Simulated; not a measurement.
## NaNbO3 (Lueshite): the dielectric response by several routes

How strongly does NaNbO3 (Lueshite) screen? Routes: perturbation theory, a sum over states and the RPA step of G0W0.

Method: linear response on LDA, plane waves, PAW.

## 1. The structure

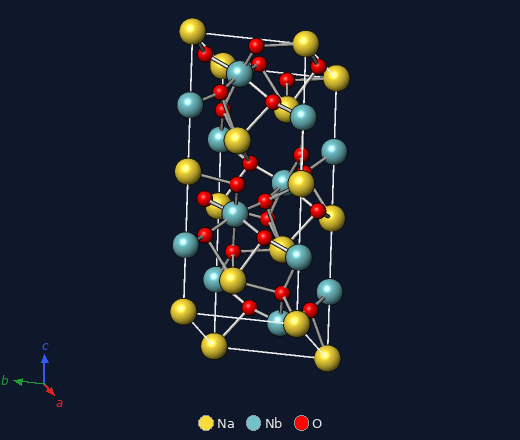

The starting structure, seen from a free direction (sodium yellow, niobium teal, oxygen red). This picture shows the conventional cell, with its axes. Bonds to atoms that aren't drawn are left out. Some periodic images of atoms are drawn too.

Coordinates:

```cif
data_structure
_symmetry_space_group_name_H-M 'P 1'
_symmetry_Int_Tables_number 1
_cell_length_a 5.5657
_cell_length_b 5.5657
_cell_length_c 5.5657
_cell_angle_alpha 59.051
_cell_angle_beta 59.051
_cell_angle_gamma 59.051
_cell_volume 119.27
loop_
_atom_site_label
_atom_site_type_symbol
_atom_site_fract_x
_atom_site_fract_y
_atom_site_fract_z
_atom_site_occupancy
Na1 Na 0.00195 0.00195 0.00195 1
Na2 Na 0.50195 0.50195 0.50195 1
Nb3 Nb 0.73949 0.73949 0.73949 1
Nb4 Nb 0.23949 0.23949 0.23949 1
O5 O 0.97056 0.41247 0.54052 1
O6 O 0.41247 0.54052 0.97056 1
O7 O 0.54052 0.97056 0.41247 1
O8 O 0.91247 0.47056 0.04052 1
O9 O 0.04052 0.91247 0.47056 1
O10 O 0.47056 0.04052 0.91247 1
```

Geometry: measured cell, ions relaxed with LDA. The runs that relaxed it are not among those shown. The default PAW set here is soft_2. Its files were made with PBE.

## 2. Response to a homogeneous field

The response to a uniform field gives ε∞, a yardstick for the screening that GW builds on its mesh.

This step: dielectric response by perturbation theory, LDA, plane waves, PAW.

Input file input.yaml:

```yaml
crystal:
  lattice:
    - [2.7428292764, 1.5835732211, 4.576709489]
    - [-2.7428292764, 1.5835732211, 4.576709489]
    - [0.0, -3.1671464421, 4.576709489]
  atoms:
    - { symbol: Na, position: [0.0019519153, 0.0019519153, 0.0019519153] }
    - { symbol: Na, position: [0.5019519153, 0.5019519153, 0.5019519153] }
    - { symbol: Nb, position: [0.7394924672, 0.7394924672, 0.7394924672] }
    - { symbol: Nb, position: [0.2394924672, 0.2394924672, 0.2394924672] }
    - { symbol: O, position: [0.9705623908, 0.4124732411, 0.5405199856] }
    - { symbol: O, position: [0.4124732411, 0.5405199856, 0.9705623908] }
    - { symbol: O, position: [0.5405199856, 0.9705623908, 0.4124732411] }
    - { symbol: O, position: [0.9124732411, 0.4705623908, 0.0405199856] }
    - { symbol: O, position: [0.0405199856, 0.9124732411, 0.4705623908] }
    - { symbol: O, position: [0.4705623908, 0.0405199856, 0.9124732411] }
kpoints:
  mp_grid: { grid: [6, 6, 6] }
hamiltonian:
  xc: lda
scf:
  occupations: { method: fixed }
dielectric: {}
```

Command:

```
> dft run input.yaml --threads 3 --pin off --max-ram 92160MiB --backend cuda --events-out ev --progress --plain --runs-dir out --devices 1 --max-vram 13GiB  # rebuilt from the run's record
```

Numbers of over 12 decimals in the logs are rounded to 6 here.

Output:

```text
GPUs: using 1 of 1 available (devices: 1).
Engine: dft, x86_64-unknown-linux-gnu
Pseudopotentials: kind: paw
Pseudopotential: Na, paw, valence charge 9, recommended cutoff 420 eV (normal), Na.paw
Pseudopotential: Nb, paw, valence charge 13, recommended cutoff 420 eV (normal), Nb.paw
Pseudopotential: O, paw, valence charge 6, recommended cutoff 420 eV (normal), O.paw
Functional definition: SPW92
  exchange = slater_x
  correlation = pw_c
device memory: the entry about to start is reckoned to put 2.9 GiB on a device that reports 31.6 GiB free (of which the cap on the GPU budget leaves the run 13.0 GiB)
GPU FFT provider: cuFFT
GPU libraries: cuBLAS 13.8.2, cuFFT 12.4.0, cuSOLVER 12.3.4
Crystal: 10 atoms, lattice volume = 119.273 Å³
Basis set: ecut = 420 eV, 2331 PW (Γ), exchange–correlation on 80×80×80 points (8 copies of the dense FFT grid, shifted against one another)
Bands: 50, of which v1, the nominal top of the filled ones, is band 40 counted from 1 (39 counted from 0)
Symmetry: 6 space group operations
k-points: 68 of 216 (irreducible under 2 space group operations, time reversal used)
Non-local potential: Na, projectors of the file, l = 0: 3, l = 1: 2, l = 2: 1
Non-local potential: Nb, projectors of the file, l = 0: 3, l = 1: 2, l = 2: 2, l = 3: 1
Non-local potential: O, projectors of the file, l = 0: 2, l = 1: 2, l = 2: 1
PAW form: soft (Blöchl's): semilocal exchange-correlation on the pseudo side does not see the compensation charge
PAW frozen core: Na, regenerated for the run's functional, and the local potential with it (the file was generated under x = pbe(κ = 0.804, μ = 0.219515), c = pbe(β = 0.066725))
PAW frozen core: Nb, regenerated for the run's functional, and the local potential with it (the file was generated under x = pbe(κ = 0.804, μ = 0.219515), c = pbe(β = 0.066725))
PAW frozen core: O, regenerated for the run's functional, and the local potential with it (the file was generated under x = pbe(κ = 0.804, μ = 0.219515), c = pbe(β = 0.066725))
PAW one-centre angular grid: Na, 110 points (default); XC on 64 Gauss nodes
PAW one-centre angular grid: Nb, 590 points (default); XC on 64 Gauss nodes
PAW one-centre angular grid: O, 110 points (default); XC on 64 Gauss nodes
Initial density: superposition of atomic densities (neutral atoms: chi_scale 0, normalization atom), corrected by the library's trained network
Initial wavefunctions: pseudopotential atomic-orbital guess
GPU buffer pool allocated for 64000 grid points (all kernels)
GPU transforms: local potential and band sums: pruned to the plane-wave sphere, on 40×40×40
Functional: x = slater, c = lda
SCF iter   1: F=—  HF=-15160.665159 eV  |F-HF|=—  |Δ(HF+E_count)|=         —  Δρ=1.90e-2  dr2=3.91e-1  ethr=1.77e-3  ⟨swp⟩=5.0  Hψ=11826  notcnv=0  defer=514
preconditioner: auto → Resta (q_TF=auto, 2.553 Å⁻¹)  ε∞=4.4  [insulator: Δε(μ)=2.504 eV  Ē_g=14.362 eV  n_scr=26 (ndim 8)  ℏωp=26.3 eV  f_vac=0.048  ε∞_Penn≈4.4]
SCF iter   2: F=—  HF=-15160.582863 eV  |F-HF|=—  |Δ(HF+E_count)|=   8.23e-2  Δρ=7.43e-3  dr2=5.12e-2  ethr=4.88e-4  ⟨swp⟩=2.0  Hψ=5427  notcnv=0  defer=514
SCF iter   3: F=—  HF=-15160.571938 eV  |F-HF|=—  |Δ(HF+E_count)|=   1.09e-2  Δρ=2.60e-3  dr2=6.57e-3  ethr=6.40e-5  ⟨swp⟩=2.0  Hψ=4641  notcnv=0  defer=541
SCF iter   4: F=—  HF=-15160.570038 eV  |F-HF|=—  |Δ(HF+E_count)|=   1.90e-3  Δρ=5.45e-4  dr2=3.44e-4  ethr=8.21e-6  ⟨swp⟩=2.0  Hψ=4415  notcnv=0  defer=543
SCF iter   5: F=—  HF=-15160.569728 eV  |F-HF|=—  |Δ(HF+E_count)|=   3.09e-4  Δρ=1.35e-4  dr2=2.98e-5  ethr=4.29e-7  ⟨swp⟩=2.5  Hψ=5831  notcnv=0  defer=256
SCF iter   6: F=—  HF=-15160.569725 eV  |F-HF|=—  |Δ(HF+E_count)|=   3.46e-6  Δρ=3.60e-5  dr2=2.02e-6  ethr=3.72e-8  ⟨swp⟩=2.5  Hψ=5020  notcnv=0  defer=252
SCF iter   7: F=—  HF=-15160.569751 eV  |F-HF|=—  |Δ(HF+E_count)|=   2.58e-5  Δρ=5.49e-6  dr2=4.52e-8  ethr=2.53e-9  ⟨swp⟩=2.8  Hψ=5699  notcnv=0  defer=252
SCF iter   8: F=—  HF=-15160.569751 eV  |F-HF|=—  |Δ(HF+E_count)|=  4.37e-11  Δρ=1.63e-6  dr2=2.28e-9  ethr=5.65e-11  ⟨swp⟩=2.8  Hψ=6747  notcnv=0  defer=252
SCF iter   9: F=-15160.569751 eV  HF=-15160.569751 eV  |F-HF|=1.82e-12  |Δ(HF+E_count)|=  7.55e-10  Δρ=2.27e-7  dr2=6.60e-11  ethr=1.00e-12  ⟨swp⟩=9.0  Hψ=12858  notcnv=0
SCF 1 converged in 9 iterations: F = -15160.569751 eV  dr2 = 6.60e-11
  greatest PAW one-centre occupation: 0.999 electrons in one spin orbital (limit 2), on the Na atom at site 1 (counted from 0), in its partial waves of l = 0
the response reads at least the filled bands of the reference SCF and the lowest empty band at each k-point, and that SCF's band table does not vouch for those bands. The notice of the band table in this run's record says why
device memory: the entry about to start is reckoned to put 0.8 GiB on a device that reports 32.1 GiB free (of which the cap on the GPU budget leaves the run 12.9 GiB)
NSCF: frozen V_eff on 1 k-points
device memory: the entry about to start is reckoned to put 0.8 GiB on a device that reports 32.1 GiB free (of which the cap on the GPU budget leaves the run 12.9 GiB)
NSCF: frozen V_eff on 1 k-points
device memory: the entry about to start is reckoned to put 0.8 GiB on a device that reports 32.1 GiB free (of which the cap on the GPU budget leaves the run 12.9 GiB)
NSCF: frozen V_eff on 1 k-points
device memory: the entry about to start is reckoned to put 0.8 GiB on a device that reports 32.1 GiB free (of which the cap on the GPU budget leaves the run 12.9 GiB)
NSCF: frozen V_eff on 1 k-points
device memory: the entry about to start is reckoned to put 0.8 GiB on a device that reports 32.1 GiB free (of which the cap on the GPU budget leaves the run 12.9 GiB)
NSCF: frozen V_eff on 1 k-points
device memory: the entry about to start is reckoned to put 0.1 GiB (of the 0.2 GiB reckoned in all, the device holds 0.1 GiB already) on a device that reports 32.1 GiB free (of which the cap on the GPU budget leaves the run 12.9 GiB)
device memory: the entry about to start is reckoned to put 2.2 GiB (of the 2.4 GiB reckoned in all, the device holds 0.1 GiB already) on a device that reports 32.1 GiB free (of which the cap on the GPU budget leaves the run 12.9 GiB)
DFPT response loops at Γ: preconditioner auto → Resta (q_TF=auto, 2.553 Å⁻¹)  ε∞=4.7 (no band partly filled); β = 1.00, the filter's whole step (`scf.mixing.beta` (0.50) is not read by the response loops at its default; to damp them type it under 1.00, their step now; it binds the ground state too); Broyden in place of MSR1
── the response to a field inside a basis, on 6×6×6 k-points: an SCF that follows is theirs, and a resumed run solves both again ──
device memory: the entry about to start is reckoned to put 0.4 GiB on a device that reports 42.1 GiB free (of which the cap on the GPU budget leaves the run 12.9 GiB)
GPU FFT provider: cuFFT
GPU libraries: cuBLAS 13.8.2, cuFFT 12.4.0, cuSOLVER 12.3.4
Bands: 41, of which v1, the nominal top of the filled ones, is band 40 counted from 1 (39 counted from 0)
k-points: 28 of 216 (time reversal used)
Initial density: handed on by an earlier stage of this run
Initial wavefunctions: pseudopotential atomic-orbital guess (no wavefunctions were taken with the density)
GPU buffer pool allocated for 64000 grid points (all kernels)
GPU transforms: band sums: pruned to the plane-wave sphere, on 40×40×40
Eigensolver: Dense (28 Hₖ)
SCF iter   1: F=—  HF=-15160.456428 eV  |F-HF|=—  |Δ(HF+E_count)|=         —  Δρ=4.55e-4  dr2=6.94e-5  ethr=1.00e-1
preconditioner: auto → Resta (q_TF=auto, 2.553 Å⁻¹)  ε∞=5.8  [insulator: Δε(μ)=2.806 eV  Ē_g=12.015 eV  n_scr=26 (ndim 8)  ℏωp=26.3 eV  f_vac=0.034  ε∞_Penn≈5.8]
SCF iter   2: F=—  HF=-15160.456435 eV  |F-HF|=—  |Δ(HF+E_count)|=   7.30e-6  Δρ=2.21e-4  dr2=2.52e-5  ethr=8.68e-8
SCF iter   3: F=—  HF=-15160.456439 eV  |F-HF|=—  |Δ(HF+E_count)|=   3.53e-6  Δρ=1.09e-4  dr2=5.54e-6  ethr=3.15e-8
SCF iter   4: F=—  HF=-15160.456439 eV  |F-HF|=—  |Δ(HF+E_count)|=   4.58e-7  Δρ=9.95e-6  dr2=1.46e-7  ethr=6.92e-9
SCF iter   5: F=-15160.456439 eV  HF=-15160.456439 eV  |F-HF|=3.76e-9  |Δ(HF+E_count)|=  1.98e-10  Δρ=2.86e-6  dr2=1.39e-8  ethr=1.82e-10
SCF 1 converged in 5 iterations: F = -15160.456439 eV  dr2 = 1.39e-8
device memory: the entry about to start is reckoned to put 0.1 GiB (of the 0.2 GiB reckoned in all, the device holds 0.1 GiB already) on a device that reports 46.1 GiB free (of which the cap on the GPU budget leaves the run 12.8 GiB)
device memory: the entry about to start is reckoned to put 2.4 GiB on a device that reports 46.1 GiB free (of which the cap on the GPU budget leaves the run 12.7 GiB)
DFPT response loops at Γ: preconditioner auto → none (the input reference at scf.mixing.eps_inf says where Resta's filter doesn't serve); β = 0.50; Broyden in place of MSR1
SCF converged after 9 iterations
Free energy (F): -15160.569751 eV
Harris-Foulkes:  -15160.569751 eV  (|F-HF|=1.82e-12)
Internal energy: -15160.569751 eV  (E = F + TS)
E sigma→0 (E₀):  -15160.569751 eV
Fermi energy:    6.995676 eV
--- Per-component energies (eV) ---
  E_band       = -740.091509
  E_kinetic    = 2077.014115
  E_local      = -6151.730787  (includes V_loc(G=0)·N_el)
  E_nonlocal   = 769.911000
  E_hartree    = 2084.361658
  E_xc         = -861.199968
  E_vxc        = -1085.185757  (∫ρ·V_xc dr)
  E_paw        = -7298.694100  (= ΣΔE_a)
  E_vpaw       = -518.837976  (= ΣTr[D̂ρ^β])
  E_aug_tail   = 0.014830  (compensation charges beyond the density's cutoff)
  E_ewald      = -5781.961197
  E_core_change = 1.714698  (= ΣΔE_core)
  E_smearing   = -0.000000  (= −TS)
  E_closure    = -0.000000  (closes the sum)
  Σ components = -15160.569751   (vs F -15160.569751, Δ=0.00e0)
--- Band table (eV; the first three rows and the last of 68) ---
  k-point 0: bands = [... 36 lower, 6.1983, 6.8895, 6.9955, 6.9955, 9.7191, 9.7191, 10.0766, 12.3636, ... 6 higher]
  k-point 1: bands = [... 36 lower, 6.3200, 6.8113, 6.9302, 6.9447, 9.8815, 9.9358, 10.1865, 12.1920, ... 6 higher]
  k-point 2: bands = [... 36 lower, 6.2996, 6.6807, 6.7375, 6.7887, 10.2428, 10.5370, 10.7090, 11.6664, ... 6 higher]
  k-point 67: bands = [... 36 lower, 6.3500, 6.3500, 6.5217, 6.5217, 11.1453, 11.1453, 11.4271, 11.4271, ... 6 higher]
--- Dielectric response (ions clamped): 3 representative field directions + reference, inside a basis on a mesh of 216 k-points (Σ response iterations 21) ---
  ε∞ (high-frequency dielectric tensor):
        5.454301    -0.000000     0.000000
       -0.000000     5.454301    -0.000000
        0.000000    -0.000000     5.122738
  Born effective charges Z* (e; rows j = field, columns β = displacement):
    site 0:
         1.12452    0.09332   -0.00000
        -0.09332    1.12452   -0.00000
         0.00000   -0.00000    1.07796
    site 1:
         1.12452   -0.09332    0.00000
         0.09332    1.12452   -0.00000
        -0.00000   -0.00000    1.07796
    site 2:
         7.96719   -1.07284    0.00000
         1.07284    7.96719   -0.00000
        -0.00000   -0.00000    7.09084
    site 3:
         7.96719    1.07284   -0.00000
        -1.07284    7.96719   -0.00000
         0.00000   -0.00000    7.09084
    site 4:
        -3.68152   -1.48393    1.77781
        -1.41633   -2.37962    1.08330
         1.71367    1.05040   -2.72294
    site 5:
        -1.44924    0.12753    0.04926
         0.19512   -4.61189   -2.08128
         0.05284   -2.00929   -2.72294
    site 6:
        -3.96094    1.25501   -1.82707
         1.32260   -2.10020    0.99798
        -1.76651    0.95888   -2.72294
    site 7:
        -3.68152    1.48393   -1.77781
         1.41633   -2.37962    1.08330
        -1.71367    1.05040   -2.72294
    site 8:
        -1.44924   -0.12753   -0.04926
        -0.19512   -4.61189   -2.08128
        -0.05284   -2.00929   -2.72294
    site 9:
        -3.96094   -1.25501    1.82707
        -1.32260   -2.10020    0.99798
         1.76651    0.95888   -2.72294
  Z* charge neutrality: 8.384e-3 e pre-enforcement
  solved inside a basis spanned on kpoints, on 6×6×6 k-points, its susceptibility summed on 10×10×10: ε∞ is read to err by 1.9e-2, Z* by 3.1e-2 e (field_mesh: kpoints solves on kpoints); Z* is corrected for what the basis lacks
```

It took 77 s on 1 × NVIDIA H100 80GB HBM3 (shared by 6 runs) with 3 threads of AMD EPYC 7R13 (Zen 3), shared host; peak memory 2.3 GiB; 2.2 min of CPU time.

Numbers from this step:

```yaml
stated_error_of_eps_infinity: 0.019
```

One over ε∞ averages 0.19, somewhat under the quarter of exact exchange in PBE0.

High-frequency dielectric tensor:

```
5.45 0.00 0.00
0.00 5.45 0.00
0.00 0.00 5.12
```

Born effective charge (e), principal values of the symmetric part by kind of site:

```csv
atom,atoms with these values,low,middle,high,mean
Na1,2,1.08,1.12,1.12,1.11
Nb3,2,7.09,7.97,7.97,7.68
O5,6,-5.93,-1.48,-1.38,-2.93
```

In full for Na1:

```
 1.12  0.09  0.00
-0.09  1.12  0.00
 0.00  0.00  1.08
```

## 3. Independent-particle spectrum

The independent-particle spectrum shows where the oscillator strength lies, before excitons and local fields.

This step: independent-particle optics on LDA, plane waves, PAW.

Edit input.yaml of step 2 so:

```diff
@@ -22,2 +22,4 @@
   occupations: { method: fixed }
-dielectric: {}
+  n_extra_bands: 81
+output:
+  optics: { e_range: [0, 25], de: 0.1, sigma: 0.2 }
```

Output:

```text
[...]
GPUs: using 1 of 1 available (devices: 1).
[...]
GPU FFT provider: cuFFT
GPU libraries: cuBLAS 13.8.2, cuFFT 12.4.0, cuSOLVER 12.3.4
Crystal: 10 atoms, lattice volume = 119.273 Å³
Basis set: ecut = 420 eV, 2331 PW (Γ)
Bands: 121, of which v1, the nominal top of the filled ones, is band 40 counted from 1 (39 counted from 0)
Symmetry: 6 space group operations
[...]
k-points: 32 of 216 (time reversal used)
[...]
GPU buffer pool allocated for 64000 grid points (all kernels)
[...]
SCF iter   1: F=—  HF=-15160.664770 eV  |F-HF|=—  |Δ(HF+E_count)|=         —  Δρ=1.90e-2  dr2=3.90e-1  ethr=1.77e-3  ⟨swp⟩=4.0  Hψ=13615  notcnv=0  defer=2431
[...]
SCF iter  10: F=-15160.569747 eV  HF=-15160.569747 eV  |F-HF|=1.82e-12  |Δ(HF+E_count)|=  5.46e-12  Δρ=2.13e-8  dr2=3.39e-13  ethr=1.00e-12  ⟨swp⟩=11.9  Hψ=26739  notcnv=0
SCF 1 converged in 10 iterations: F = -15160.569747 eV  dr2 = 3.39e-13
[...]
Optics k sum: 0 of 32 k-points
Optics k sum: 2 of 32 k-points
[...]
Optics k sum: 32 of 32 k-points
[...]
SCF converged after 10 iterations
Free energy (F): -15160.569747 eV
[...]
Internal energy: -15160.569747 eV  (E = F + TS)
E sigma→0 (E₀):  -15160.569747 eV
Fermi energy:    6.995676 eV
[...]
--- Band table (eV; the first three rows and the last of 32) ---
  k-point 0: bands = [... 36 lower, 6.1983, 6.8895, 6.9955, 6.9955, 9.7191, 9.7191, 10.0766, 12.3636, ... 77 higher]
  k-point 1: bands = [... 36 lower, 6.3200, 6.8113, 6.9302, 6.9447, 9.8815, 9.9358, 10.1865, 12.1920, ... 77 higher]
  k-point 2: bands = [... 36 lower, 6.2996, 6.6807, 6.7375, 6.7887, 10.2428, 10.5370, 10.7090, 11.6664, ... 77 higher]
  k-point 31: bands = [... 36 lower, 6.3500, 6.3500, 6.5217, 6.5217, 11.1453, 11.1453, 11.4271, 11.4271, ... 77 higher]
```

Wall time 52 s (1 × NVIDIA H100 80GB HBM3 (shared by 6 runs) with 3 threads); peak memory 2.1 GiB; 86 s of CPU time.

This step gave:

| Property | Result |
| --- | --- |
| ε∞ without local fields (xx, yy, zz) | 5.886, 5.886, 5.437 |
| electrons in the f-sum (xx, yy, zz) | 50.57, 50.57, 50.52 |
| bands in the explicit sum (the static value is completed to all bands) | 121 |

The sum gives ε∞ = 5.89 and 5.44 without local fields.

The ε₂ has structure finer than the step of the table below, so its rows give means over 2 eV, whole bins alone (the curve runs from 0 to 25 eV). Peaks (eV: height): xx=yy 5.3: 9.83, 8.4: 4.76; zz 4.3: 8.57, 5.2: 7.98, 8.4: 4.58.

Independent particles, no local fields, Gaussian width 0.2 eV. Table of ε₂ by photon energy; means over each step:

```csv
photon energy (eV),xx=yy,zz
2,0.0165,0.00575
4,6.29,5.26
6,4.93,4.27
8,3.53,3.55
10,2.77,2.91
12,2.11,1.92
14,1.41,1.44
16,1.30,1.44
18,1.23,1.18
20,1.37,1.42
22,0.786,0.698
24,0.610,0.599
```

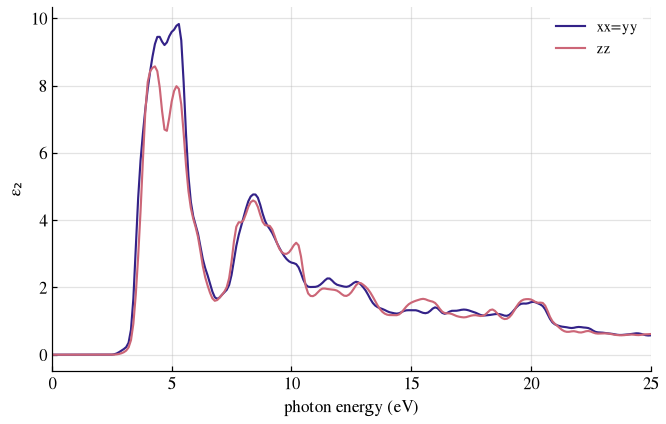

ε₂ against photon energy.

(Continued in part 2 of 2.)

[Paths, hosts, dates, memory and timing lines, banners, echoed tables and standing remarks are left out of the program output.]

[Logs are printed without paths, hosts, clocks, repeated set-up lines and the standing remarks that a program may print on its own settings, such as how far it seeks lower states.]

[Runs of the session that timed out or met a known fault of the program may be left out.]

[Cells called generated may have been cut or substituted from an entry of the Crystallography Open Database or the Materials Project.]

[Hosts, paths, dates, database ids (printed as entryN), source tags and the programs' standing remarks are cut or masked in the printed files.]
